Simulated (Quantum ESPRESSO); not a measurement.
# Mo: vibrational entropy S against temperature, fitted and tested on a withheld row

System: Mo, 1 Mo in the cell, space group Im-3m. Cell as run: a = 2.738, b = 2.738, c = 2.738 Å, angles 109.5, 109.5, 109.5°, 1 atoms. From the study “Mo (Im-3m): phonons and their coupling to the electrons”.

Method: DFT PBE, scalar-relativistic, plane waves, PseudoDojo norm-conserving pseudopotentials (Quantum ESPRESSO 7.5). Settings shared by all rows: cutoff 80 Ry, 16×16×16 k-mesh, Marzari-Vanderbilt occupations, smearing width 0.02 Ry, 4×4×4 q-mesh, acoustic sum rule “crystal”, DOS mesh 20×20×20. These are harmonic frequencies at zero temperature: anharmonic shifts and linewidths and thermal expansion are left out.

Harmonic thermodynamic functions per atom, summed over the density of states scaled to three modes an atom; melting is ignored.

Results; the value marked ? is withheld:

```
temperature (K)  vibrational entropy S (J/mol-atom/K)
              0                                  0.00
             50                                  1.25
            100                                  7.36
            200                                 19.95
            300                                 29.04
            400                                     ?
            500                                 41.23
            600                                 45.68
            700                                 49.46
            800                                 52.76
            900                                 55.67
           1000                                 58.28
```

Q: Fit the rows given and predict the vibrational entropy S at temperature = 400 K.

**Law.** At high temperature the harmonic entropy is S = 3R [ln(T/θ₀) + 1] + b/T², with kθ₀ the geometric mean of ħω, so S − 3R ln T is a straight line in 1/T² (3R = 24.943 J/(mol K), T in K). Only rows from 300 K up are used. In symbols, S − 3R ln T = c0 + c1 (10⁴/T²), with vibrational entropy S in J/mol-atom/K.

**Fit.** Least squares on 7 rows: the means are 0.0338953 for 10⁴/T² and -113.835 for S − 3R ln T; the sums about the means are Sxx = 0.00758787 and Sxy = 0.0594241. So c1 = Sxy/Sxx = 7.8315 and c0 = -113.835 − c1 × 0.0338953 = -114.101.

```csv
temperature (K),10⁴/T²,S − 3R ln T,computed,fit,computed − fit
300,0.11111,-113.2317,29.04,29.041,-0.001
500,0.04,-113.7835,41.23,41.226,0.004
600,0.027778,-113.8812,45.68,45.678,0.002
700,0.020408,-113.9462,49.46,49.465,-0.005
800,0.015625,-113.9769,52.76,52.758,0.002
900,0.012346,-114.0049,55.67,55.671,-0.001
1000,0.01,-114.0229,58.28,58.280,0.000
```

The intercept is 3R (1 − ln θ₀), so θ₀ = exp(1 − c0/3R) = 264 K, or 183 cm⁻¹.

**Prediction.** At temperature = 400 K, 10⁴/T² = 0.0625, the fit gives S − 3R ln T = -113.6115, so the law predicts 35.836 J/mol-atom/K. The computed value is 35.84 J/mol-atom/K, within one unit of its last digit of the prediction. The row lies between fitted rows, so this is an interpolation.

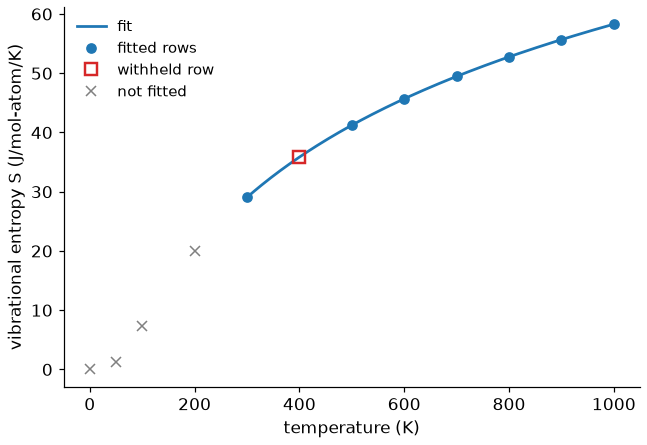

The rows, the fitted law and the withheld row.

Wall times in the study that this comes from, which may hold more runs than are used here (PBE, Mo, 1 atom, k-mesh 16×16×16, cutoff 80 Ry, q-mesh 4×4×4), on shared hosts:

| program | run | hardware | wall time |
| --- | --- | --- | --- |
| Quantum ESPRESSO's ph.x | phonons by linear response | 4 MPI ranks of Arm Neoverse V1 | 59 min |
| Quantum ESPRESSO's matdyn.x | phonon density of states, Eliashberg function | 1 thread of Arm Neoverse V1 | 46 s |

Each time is that of one step. Some steps read the files of earlier runs, which need not all be listed here.

[Host names and launcher messages were left out of these logs when they were recorded.]

[Logs are printed without paths, hosts, clocks, repeated set-up lines and the standing remarks that a program may print on its own settings, such as how far it seeks lower states.]

[Hosts, paths, dates, database ids (printed as entryN), source tags and the programs' standing remarks are cut or masked in the printed files.]
